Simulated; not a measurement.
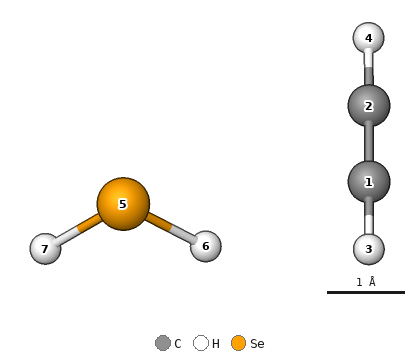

The structure (ball-and-stick view, seen at a tilt; atoms are numbered from 1 in the order of the input). Bond lengths as drawn: C–C 1.20 Å, C–H 1.07 Å and H–Se 1.47 Å.

**C₂H₄Se: single-point calculation**

The run: single-point calculation of C₂H₄Se. Method and program: RKS HSE06 (plane-wave form)-D4/def2-TZVPPD.

The geometry is a complex of two molecules. The geometry comes from this level: PBE0-D4/def2-TZVP.

What the program printed
```
Functional definition: HSE06
  name "HSE06"
  cite "Heyd, Scuseria & Ernzerhof, J. Chem. Phys. 118, 8207 (2003) doi:10.1063/1.1564060"
  cite "Krukau, Vydrov, Izmaylov & Scuseria, J. Chem. Phys. 125, 224106 (2006) doi:10.1063/1.2404663"
  cite "Heyd & Scuseria, J. Chem. Phys. 120, 7274 (2004) doi:10.1063/1.1668634"
  cite "Ernzerhof & Perdew, J. Chem. Phys. 109, 3313 (1998) doi:10.1063/1.476928"
  cite "Perdew, Burke & Ernzerhof, Phys. Rev. Lett. 77, 3865 (1996) doi:10.1103/PhysRevLett.77.3865"
  parent pbe
  parameter a = 0.25
  parameter omega = 0.11/bohr
  # The whole range is PBE's own exchange, as in plane waves. The composition of these papers is wPBEh.
  exchange = pbe_x - a*pbe_x_sr(omega) + a*exact_x_sr(omega)
  correlation = pbe_c
1037 factors; their error is unknown
87 factors; integrals over basis functions are off by at most 3.8e-5 eV
mean field evaluation 1: about -67471.7761 eV, gradient 4.4e1 eV
mean field evaluation 2: about -67470.6850 eV, gradient 4.6e1 eV
mean field evaluation 4: about -67476.3313 eV, gradient 1.1e0 eV
mean field evaluation 8: about -67476.6250 eV, gradient 6.9e-2 eV
mean field evaluation 16: about -67476.6250 eV, gradient 9.0e-6 eV
mean field -67476.62496436 eV, -2479.7202301410 hartree, gradient 9.0e-6 eV, S^2 0.000000; 0 other end points of the search recorded, 0 dependent functions left out
reference -67476.62501901 eV, -2479.7202321495 hartree; 25, 25 occupied and 174, 174 virtual orbitals, 1037 factors
Total energy: -67476.70247298 eV, -2479.7230785305 hartree
```

This output came from the following input.

The input
```yaml
crystal:
  periodic: [false, false, false]
  atoms:
    - {symbol: C, position_ang: [-0.412477, -0.755458, -1.522439]}
    - {symbol: C, position_ang: [0.304097, 0.185395, -1.710762]}
    - {symbol: H, position_ang: [-1.046240, -1.594301, -1.352196]}
    - {symbol: H, position_ang: [0.944759, 1.020169, -1.875083]}
    - {symbol: Se, position_ang: [0.524308, -0.024578, 1.844604]}
    - {symbol: H, position_ang: [-0.628825, 0.753344, 1.384600]}
    - {symbol: H, position_ang: [0.314278, 0.415328, 3.231077]}
basis:
  gaussian: {orbitals: "def2-TZVPPD.json"}
hamiltonian: {xc: hse06, dispersion: d4}
```

Run as:
```bash
dft run in.yaml --threads 4 --pin off --events-out ev --progress --plain --max-ram 9574MiB
```

Summary

| quantity | value |
| --- | --- |
| outcome | converged |
| total energy | −67476.7025 eV |
| mean-field energy | −67476.6250 eV |
| dispersion energy | −0.0775 eV |
| SCF solution under orbital rotations | stable |
| hardware | 4 threads of Arm Neoverse V2, 23 GiB of memory available, shared host |
| wall time | 1.8 s (CPU time 6.4 s) |
| peak memory | 0.42 GiB |
